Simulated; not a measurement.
## Run report: Ti5Si, geometry relaxation (part 1 of 2)

Ti5Si (slab, 6 atoms in the cell), computed with DFT LDA, scalar-relativistic, plane waves, PAW, PAW set soft_1, no spin polarisation.

The structure derives from an entry of the Crystallography Open Database. The input holds or restrains some coordinates. Forces given for the steps count only the free coordinates. Figures and captions count atoms from 1; the log counts them from 0 in places.

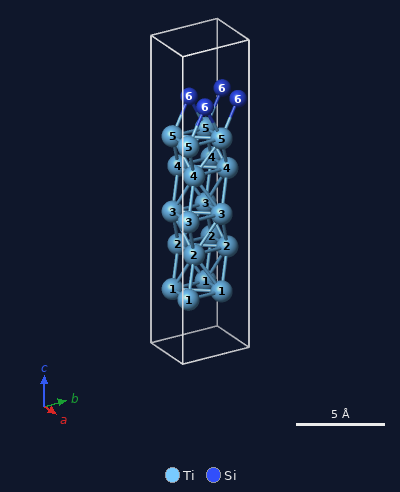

*The input geometry (ball-and-stick view of the 2 × 2 repeat of the cell, with the vacuum cut short, seen slightly off an axis; atoms are numbered from 1 in the order of the input). An atom can appear more than once, as a periodic image.*

Near neighbours in the periodic cell (some may lie outside the picture): Ti has 9 Ti at 2.81 to 2.86 Å; Ti has 12 Ti at 2.68 to 2.86 Å; Ti has 2 Si at 2.54 Å and 9 Ti at 2.68 to 2.86 Å; Si has 2 Ti at 2.54 Å.

### Input file
```yaml
crystal:
  lattice:
    - [2.8641158409, 0.0, 0.0]
    - [-1.4320579204, 2.4803970776, 0.0]
    - [0.0, 0.0, 24.491264505]
  atoms:
    - { symbol: Ti, position: [0.6666666667, 0.3333333333, 0.1633235393] }
    - { symbol: Ti, position: [0.3333333333, 0.6666666667, 0.2559152254] }
    - { symbol: Ti, position: [0.6666666667, 0.3333333333, 0.349515121] }
    - { symbol: Ti, position: [0.3333333333, 0.6666666667, 0.4443907924] }
    - { symbol: Ti, position: [0.6666666667, 0.3333333333, 0.5304448246] }
    - { symbol: Si, position: [0.6666666667, 0.8333333333, 0.6159975341] }
basis:
  ecutwfc: 420
kpoints:
  mp_grid: { grid: [9, 9, 1] }
hamiltonian:
  xc: lda
  pseudopotentials: { kind: paw, paw: { folder: soft_1 } }
scf:
  occupations: { method: gaussian, width: 0.1 }
output:
  forces: true
  eigenvalues: true
relax:
  adjacent_minimum: "off"
  f_tol: 0.025
  max_steps: 16
  constraints: [{ sites: [0, 1, 2, 3, 4] }, { sites: [5], fix: xy }]
efield:
  axis: 3
  dipole_correction: true
  ramp_width: 0.04
```

Machine: 1 thread of Intel Xeon (Granite Rapids), 32 GiB of memory available, shared host.

Command:
```bash
dft run input.yaml --threads 1 --pin off --max-ram 3072MiB --backend cpu --events-out ev --progress --plain --runs-dir out
```

### Log
```
Warning: [file] the record states the generating functional pbe (its physics header spells it `PBE`), which answers neither for hamiltonian.xc's functional nor for the lda family's — results may be inconsistent (PPs are generated against a specific XC)
Warning: [file] the record states the generating functional pbe (its physics header spells it `PBE`), which answers neither for hamiltonian.xc's functional nor for the lda family's — results may be inconsistent (PPs are generated against a specific XC)
Engine: dft, x86_64-unknown-linux-gnu
Pseudopotentials: kind: paw
Pseudopotential: Ti, paw, valence charge 12, recommended cutoff 420 eV (normal), [file]
Pseudopotential: Si, paw, valence charge 4, recommended cutoff 420 eV (normal), [file]
Functional definition: SPW92
  exchange = slater_x
  correlation = pw_c
Crystal: 6 atoms, lattice volume = 173.989 Å³
Basis set: ecut = 420 eV, 3417 PW (Γ)
Bands: 39, of which v1, the nominal top of the filled ones, is band 32 counted from 1 (31 counted from 0)
Symmetry: 2 space group operations
Space group: Cm (ITA 8), of the structure as read, at distance tolerance 5.6e-5 Å
k-points: 25 of 81 (time reversal used)
Non-local potential: Ti, projectors of the file, l = 0: 3, l = 1: 2, l = 2: 3, l = 3: 1
Non-local potential: Si, projectors of the file, l = 0: 2, l = 1: 2, l = 2: 1
PAW form: soft (Blöchl's): semilocal exchange-correlation on the pseudo side does not see the compensation charge
PAW frozen core: Ti, regenerated for the run's functional, and the local potential with it (the file was generated under x = pbe(κ = 0.804, μ = 0.2195149727645171), c = pbe(β = 0.06672455060314922))
PAW frozen core: Si, regenerated for the run's functional, and the local potential with it (the file was generated under x = pbe(κ = 0.804, μ = 0.2195149727645171), c = pbe(β = 0.06672455060314922))
PAW one-centre angular grid: Ti, 590 points (default); XC on 64 Gauss nodes
PAW one-centre angular grid: Si, 110 points (default); XC on 64 Gauss nodes
Initial density: superposition of atomic densities (neutral atoms: chi_scale 0, normalization atom)
Initial wavefunctions: pseudopotential atomic-orbital guess
Functional: x = slater, c = lda
SCF iter   1: F=—  HF=-12863.450836 eV  |F-HF|=—  |Δ(HF+E_count)|=         —  Δρ=5.94e-2  dr2=1.23e2  ethr=3.10e-3  p=-0.000 e·Å  D=-8.86e-9 V/Å  ΔV_dip=0.00 eV  dr2_dipole=4.44e0  V_vac-E_F(+/−)=8.98/8.98 eV  ⟨swp⟩=9.8  Hψ=5203  notcnv=0
efield: sawtooth ramp at fractional position 0.8697 (placed from the atoms, in the widest stretch of the axis that holds none; the zero of the levels goes with the place), width 0.0400; the density the first Hamiltonian is built on has a dipole p = -0.000 e·Å; the dipole correction subtracts the counter field D = -8.86e-9 V/Å, which shifts the + side's vacuum level by +0.00 eV against the − side's; the planar-averaged density in the ramp window peaks in size at 5.3e-6 e/Å³
preconditioner: auto → LDOS  [metal: Δε(μ)=0.003 eV  Ē_g=3.190 eV  σ=0.100 eV  W_gap=0.02  n_scr=18 (ndim 8)  ℏωp=13.8 eV  f_vac=0.386  D(μ)=8.38/eV (n_scr^D=88)  β→1.0]
SCF iter   2: F=—  HF=-12869.886496 eV  |F-HF|=—  |Δ(HF+E_count)|=    6.44e0  Δρ=1.07e-1  dr2=5.29e2  ethr=3.10e-3  p=-0.109 e·Å  D=-1.13e-1 V/Å  ΔV_dip=2.77 eV  dr2_dipole=1.38e2  V_vac-E_F(+/−)=0.71/-2.06 eV  ⟨swp⟩=11.2  Hψ=7029  notcnv=0  defer=20  recentre
SCF iter   3: F=—  HF=-12859.201436 eV  |F-HF|=—  |Δ(HF+E_count)|=    1.07e1  Δρ=2.90e-2  dr2=3.00e1  ethr=3.10e-3  p=-0.018 e·Å  D=-1.87e-2 V/Å  ΔV_dip=0.46 eV  dr2_dipole=1.03e1  V_vac-E_F(+/−)=7.04/6.63 eV  ⟨swp⟩=11.0  Hψ=5173  notcnv=0  defer=23
SCF iter   4: F=—  HF=-12858.766844 eV  |F-HF|=—  |Δ(HF+E_count)|=   4.35e-1  Δρ=7.81e-3  dr2=2.77e0  ethr=3.10e-3  p=0.156 e·Å  D=1.62e-1 V/Å  ΔV_dip=-3.97 eV  dr2_dipole=2.74e0  V_vac-E_F(+/−)=6.38/10.31 eV  ⟨swp⟩=4.9  Hψ=1944  notcnv=0  defer=25
SCF iter   5: F=—  HF=-12858.648376 eV  |F-HF|=—  |Δ(HF+E_count)|=   1.18e-1  Δρ=4.49e-3  dr2=3.10e-1  ethr=3.10e-3  p=0.120 e·Å  D=1.25e-1 V/Å  ΔV_dip=-3.05 eV  dr2_dipole=2.12e-1  V_vac-E_F(+/−)=6.00/9.01 eV  ⟨swp⟩=2.4  Hψ=1135  notcnv=0  defer=20
SCF iter   6: F=—  HF=-12858.559689 eV  |F-HF|=—  |Δ(HF+E_count)|=   8.87e-2  Δρ=5.58e-3  dr2=6.11e-1  ethr=4.84e-4  p=-0.042 e·Å  D=-4.34e-2 V/Å  ΔV_dip=1.06 eV  dr2_dipole=2.88e-2  V_vac-E_F(+/−)=5.24/4.18 eV  ⟨swp⟩=4.3  Hψ=1838  notcnv=0  defer=22
SCF iter   7: F=—  HF=-12858.556686 eV  |F-HF|=—  |Δ(HF+E_count)|=   3.00e-3  Δρ=1.99e-3  dr2=1.29e-1  ethr=4.84e-4  p=-0.070 e·Å  D=-7.29e-2 V/Å  ΔV_dip=1.79 eV  dr2_dipole=4.24e-3  V_vac-E_F(+/−)=5.05/3.29 eV  ⟨swp⟩=2.0  Hψ=1139  notcnv=0  defer=20
SCF iter   8: F=—  HF=-12858.544673 eV  |F-HF|=—  |Δ(HF+E_count)|=   1.20e-2  Δρ=6.59e-4  dr2=3.27e-3  ethr=2.01e-4  p=-0.036 e·Å  D=-3.76e-2 V/Å  ΔV_dip=0.92 eV  dr2_dipole=4.64e-3  V_vac-E_F(+/−)=5.15/4.23 eV  ⟨swp⟩=2.4  Hψ=1198  notcnv=0  defer=20
SCF iter   9: F=—  HF=-12858.544183 eV  |F-HF|=—  |Δ(HF+E_count)|=   4.90e-4  Δρ=2.33e-4  dr2=6.10e-4  ethr=5.11e-6  p=-0.020 e·Å  D=-2.11e-2 V/Å  ΔV_dip=0.52 eV  dr2_dipole=5.08e-4  V_vac-E_F(+/−)=5.21/4.69 eV  ⟨swp⟩=3.1  Hψ=1338  notcnv=0  defer=20
SCF iter  10: F=—  HF=-12858.544238 eV  |F-HF|=—  |Δ(HF+E_count)|=   5.51e-5  Δρ=8.46e-5  dr2=4.99e-5  ethr=9.53e-7  p=-0.020 e·Å  D=-2.07e-2 V/Å  ΔV_dip=0.51 eV  dr2_dipole=3.94e-5  V_vac-E_F(+/−)=5.20/4.69 eV  ⟨swp⟩=2.0  Hψ=1193  notcnv=0  defer=20
SCF iter  11: F=-12858.544247 eV  HF=-12858.544247 eV  |F-HF|=4.54e-7  |Δ(HF+E_count)|=   9.43e-6  Δρ=3.35e-5  dr2=3.41e-6  ethr=2.44e-8  p=-0.020 e·Å  D=-2.08e-2 V/Å  ΔV_dip=0.51 eV  dr2_dipole=7.91e-8  V_vac-E_F(+/−)=5.20/4.69 eV  ⟨swp⟩=18.5  Hψ=6198  notcnv=0
WARN: efield: at this solve's end the planar-averaged density reaches 1.32e-5 e/Å³ inside the ramp window [0.8288, 0.9505] (bound 1e-5 e/Å³); by the running means of the window's planes the mean density over a ramp is at most 1.31e-5 e/Å³, which is held to the bound (the quickstart, § The vacuum guard, A window that rings); the window's nearer edge stands 5.21 Å from this solve's nearest atom along the axis. Its work functions, free energy, forces, stress, dipole, levels and responses can be off, and this figure does not tell by how much. A short vacuum, a low `basis.ecutwfc` or `basis.ecutrho_ratio` and negative occupations (`scf.occupations.method`) can put density there. See the manual's quickstart, § The vacuum guard
SCF 1 converged in 11 iterations: F = -12858.544247 eV  dr2 = 3.41e-6
  greatest PAW one-centre occupation: 0.998 electrons in one spin orbital (limit 2), on the Ti atom at site 0 (counted from 0), in its partial waves of l = 0
relax step   1: F+E_penalty+E_count = -12858.54424702 eV  Δ(F+E_penalty+E_count) = +0.000e0 eV  max|allowed force component| = 5.529e-1 eV/Å  Δτ_max = 0.0000 Å  (11 SCF iters, dr2 threshold 1.56e-5 eV, accepted)
Initial density: handed on by an earlier stage of this run
Initial wavefunctions: those handed on with the density
iter 1 solved again at ethr=8.53e-4 eV; its pass at ethr=3.10e-3 eV (dr2=5.46e-1 eV) is discarded
SCF iter   1: F=—  HF=-12858.578724 eV  |F-HF|=—  |Δ(HF+E_count)|=         —  Δρ=4.32e-3  dr2=4.98e-1  ethr=8.53e-4  p=-0.020 e·Å  D=-2.08e-2 V/Å  ΔV_dip=0.51 eV  dr2_dipole=2.57e-1  V_vac-E_F(+/−)=5.19/4.68 eV  ⟨swp⟩=1.0  Hψ=2820  notcnv=0  defer=19
efield: sawtooth ramp at fractional position 0.8697 (handed on by an earlier solve), width 0.0400; the density the first Hamiltonian is built on has a dipole p = -0.020 e·Å; the dipole correction subtracts the counter field D = -2.08e-2 V/Å, which shifts the + side's vacuum level by +0.51 eV against the − side's; the planar-averaged density in the ramp window peaks in size at 1.1e-5 e/Å³
preconditioner: auto → LDOS  [metal: Δε(μ)=0.043 eV  Ē_g=2.911 eV  σ=0.100 eV  W_gap=0.24  n_scr=18 (ndim 8)  ℏωp=13.8 eV  f_vac=0.389  D(μ)=8.28/eV (n_scr^D=88)  β→1.0]
SCF iter   2: F=—  HF=-12858.571191 eV  |F-HF|=—  |Δ(HF+E_count)|=   7.53e-3  Δρ=2.17e-3  dr2=5.62e-2  ethr=7.78e-4  p=-0.021 e·Å  D=-2.15e-2 V/Å  ΔV_dip=0.53 eV  dr2_dipole=1.66e-2  V_vac-E_F(+/−)=5.22/4.69 eV  ⟨swp⟩=2.0  Hψ=1151  notcnv=0  defer=19
SCF iter   3: F=—  HF=-12858.569414 eV  |F-HF|=—  |Δ(HF+E_count)|=   1.78e-3  Δρ=6.70e-4  dr2=3.18e-3  ethr=8.77e-5  p=-0.020 e·Å  D=-2.05e-2 V/Å  ΔV_dip=0.50 eV  dr2_dipole=7.70e-4  V_vac-E_F(+/−)=5.19/4.69 eV  ⟨swp⟩=2.0  Hψ=1192  notcnv=0  defer=19
SCF iter   4: F=—  HF=-12858.569110 eV  |F-HF|=—  |Δ(HF+E_count)|=   3.03e-4  Δρ=1.15e-4  dr2=7.19e-5  ethr=4.97e-6  p=-0.020 e·Å  D=-2.06e-2 V/Å  ΔV_dip=0.50 eV  dr2_dipole=8.87e-8  V_vac-E_F(+/−)=5.19/4.69 eV  ⟨swp⟩=2.6  Hψ=1335  notcnv=0  defer=19
SCF iter   5: F=-12858.569099 eV  HF=-12858.569103 eV  |F-HF|=3.73e-6  |Δ(HF+E_count)|=   7.82e-6  Δρ=3.39e-5  dr2=5.60e-6  ethr=2.98e-8  p=-0.020 e·Å  D=-2.04e-2 V/Å  ΔV_dip=0.50 eV  dr2_dipole=3.68e-8  V_vac-E_F(+/−)=5.19/4.69 eV  ⟨swp⟩=12.2  Hψ=4848  notcnv=0
WARN: efield: at this solve's end the planar-averaged density reaches 1.33e-5 e/Å³ inside the ramp window [0.8288, 0.9505] (bound 1e-5 e/Å³); by the running means of the window's planes the mean density over a ramp is at most 1.32e-5 e/Å³, which is held to the bound (the quickstart, § The vacuum guard, A window that rings); the window's nearer edge stands 5.14 Å from this solve's nearest atom along the axis. Its work functions, free energy, forces, stress, dipole, levels and responses can be off, and this figure does not tell by how much. A short vacuum, a low `basis.ecutwfc` or `basis.ecutrho_ratio` and negative occupations (`scf.occupations.method`) can put density there. See the manual's quickstart, § The vacuum guard
SCF 2 converged in 5 iterations: F = -12858.569099 eV  dr2 = 5.60e-6
relax step   2: F+E_penalty+E_count = -12858.56909888 eV  Δ(F+E_penalty+E_count) = -2.485e-2 eV  max|allowed force component| = 1.110e-1 eV/Å  Δτ_max = 0.0767 Å  (5 SCF iters, dr2 threshold 1.91e-5 eV, accepted)
SCF iter   1: F=—  HF=-12858.570901 eV  |F-HF|=—  |Δ(HF+E_count)|=         —  Δρ=1.21e-3  dr2=3.96e-2  ethr=6.68e-4  p=-0.020 e·Å  D=-2.04e-2 V/Å  ΔV_dip=0.50 eV  dr2_dipole=2.15e-2  V_vac-E_F(+/−)=5.19/4.69 eV  ⟨swp⟩=1.8  Hψ=1444  notcnv=0  defer=5
efield: sawtooth ramp at fractional position 0.8697 (handed on by an earlier solve), width 0.0400; the density the first Hamiltonian is built on has a dipole p = -0.020 e·Å; the dipole correction subtracts the counter field D = -2.04e-2 V/Å, which shifts the + side's vacuum level by +0.50 eV against the − side's; the planar-averaged density in the ramp window peaks in size at 1.3e-5 e/Å³
preconditioner: auto → LDOS  [metal: Δε(μ)=0.047 eV  Ē_g=2.909 eV  σ=0.100 eV  W_gap=0.26  n_scr=18 (ndim 8)  ℏωp=13.8 eV  f_vac=0.389  D(μ)=8.21/eV (n_scr^D=88)  β→1.0]
SCF iter   2: F=—  HF=-12858.570458 eV  |F-HF|=—  |Δ(HF+E_count)|=   4.43e-4  Δρ=5.44e-4  dr2=3.17e-3  ethr=6.19e-5  p=-0.019 e·Å  D=-2.02e-2 V/Å  ΔV_dip=0.49 eV  dr2_dipole=9.12e-4  V_vac-E_F(+/−)=5.18/4.69 eV  ⟨swp⟩=1.2  Hψ=1179  notcnv=0  defer=6
SCF iter   3: F=—  HF=-12858.570338 eV  |F-HF|=—  |Δ(HF+E_count)|=   1.20e-4  Δρ=1.72e-4  dr2=1.96e-4  ethr=4.95e-6  p=-0.019 e·Å  D=-2.03e-2 V/Å  ΔV_dip=0.50 eV  dr2_dipole=4.59e-5  V_vac-E_F(+/−)=5.19/4.69 eV  ⟨swp⟩=2.0  Hψ=1237  notcnv=0  defer=6
SCF iter   4: F=—  HF=-12858.570316 eV  |F-HF|=—  |Δ(HF+E_count)|=   2.14e-5  Δρ=3.25e-5  dr2=5.52e-6  ethr=3.06e-7  p=-0.019 e·Å  D=-2.03e-2 V/Å  ΔV_dip=0.50 eV  dr2_dipole=2.94e-7  V_vac-E_F(+/−)=5.19/4.69 eV  ⟨swp⟩=2.4  Hψ=1477  notcnv=0  defer=6
SCF iter   5: F=-12858.570316 eV  HF=-12858.570316 eV  |F-HF|=2.42e-7  |Δ(HF+E_count)|=   2.04e-8  Δρ=9.88e-6  dr2=4.39e-7  ethr=1.20e-9  p=-0.019 e·Å  D=-2.02e-2 V/Å  ΔV_dip=0.50 eV  dr2_dipole=1.92e-8  V_vac-E_F(+/−)=5.18/4.69 eV  ⟨swp⟩=11.0  Hψ=4632  notcnv=0
WARN: efield: at this solve's end the planar-averaged density reaches 1.33e-5 e/Å³ inside the ramp window [0.8288, 0.9505] (bound 1e-5 e/Å³); by the running means of the window's planes the mean density over a ramp is at most 1.32e-5 e/Å³, which is held to the bound (the quickstart, § The vacuum guard, A window that rings); the window's nearer edge stands 5.11 Å from this solve's nearest atom along the axis. Its work functions, free energy, forces, stress, dipole, levels and responses can be off, and this figure does not tell by how much. A short vacuum, a low `basis.ecutwfc` or `basis.ecutrho_ratio` and negative occupations (`scf.occupations.method`) can put density there. See the manual's quickstart, § The vacuum guard
SCF 3 converged in 5 iterations: F = -12858.570316 eV  dr2 = 4.39e-7
```

Timing: the LDA relaxation behind this (6 atoms in its input) took 36 s (wall time) on one thread of Intel Xeon 6975P-C (Granite Rapids). The machine was shared, so the time is rough. The program was a development build.
